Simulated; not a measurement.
# MgS: Seebeck coefficient, conductivity and power factor with electrons

MgS (space group F4̄3m, No. 216); a = 5.648 Å, at 300 K. Bands from the unnamed code (PBEsol, 20 × 20 × 20 k-points) were interpolated to a fine mesh. Transport follows from them with one relaxation time τ for all states and with bands that stay as they are when carriers are added.

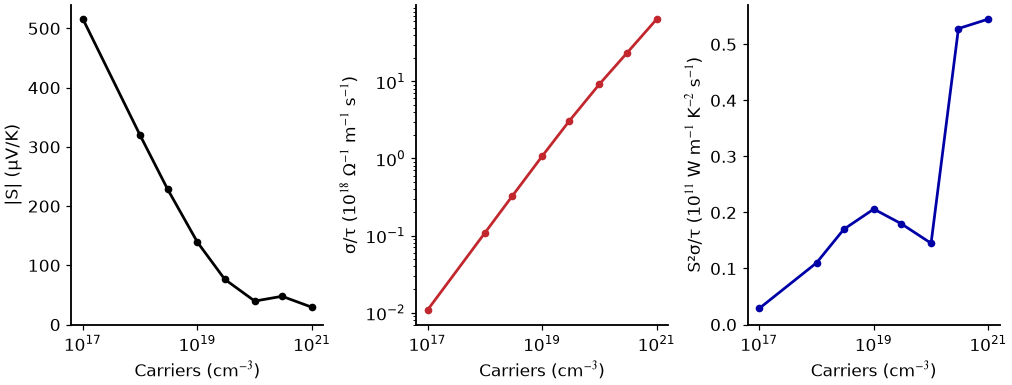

Here S²σ/τ still rises at 10²¹ cm⁻³, the heaviest doping shown, where |S| is 29 µV/K. To turn this into a power factor one needs τ, which these bands don't give: with τ = 10 fs it would be 5.4 µW cm⁻¹ K⁻². Whether the crystal can be doped that far is another question. MgS normally takes another structure (Fm3̄m).

Unless a measurement is named, the values are calculated.

Wall times in the study that this comes from, which may hold more runs than are used here (unnamed code, PBEsol, MgS, 2 atoms, k-mesh 6×6×6, cutoff 420 eV), all on 4 threads of Arm Neoverse V2, shared host:

| run | dense mesh | runs | wall time |
| --- | --- | --- | --- |
| SCF | – | 2 | 0.36 to 0.42 s each |
| SCF, dense-mesh levels and bands, from a saved state | 20×20×20 | 1 | 2.6 s |
| SCF and states at listed k-points, from a saved state | – | 1 | 1.7 s |
